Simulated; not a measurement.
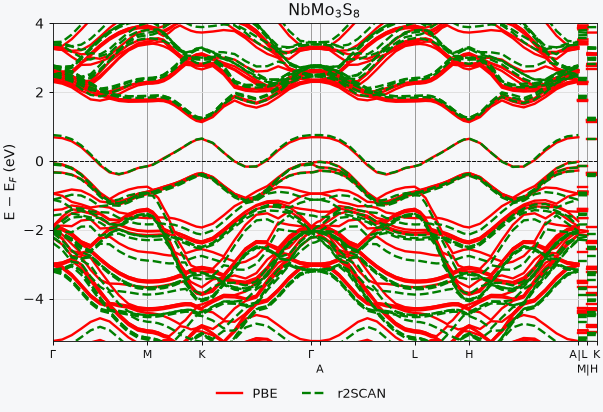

Band structures of NbMo$_{3}$S$_{8}$, space group P-6m2, 12 atoms in the cell, by two methods on the same cell. Each is counted from its own Fermi level.

> How do the methods compare?

Both give a metal. The 6 bands that come within 1 eV of the Fermi level differ by 0.07 eV on average and by 0.20 eV at most (at K).

Settings. PBE: DFT PBE, scalar-relativistic, plane waves, PAW, no spin polarisation, 12×12×2 k mesh, 420 eV cutoff, Gaussian smearing of 0.1 eV. r2SCAN: DFT r2SCAN, scalar-relativistic, plane waves, PAW, no spin polarisation, 12×12×2 k mesh, 500 eV cutoff.

The structure is an invented one, so it need not be a known or stable phase.

Time and hardware: of two timed runs behind this, the shorter took 2.6 min of wall time and the longer 4 min, on 4 threads of Intel Xeon at 2.5 GHz (Skylake/Cascade Lake). Shared hosts; development build.
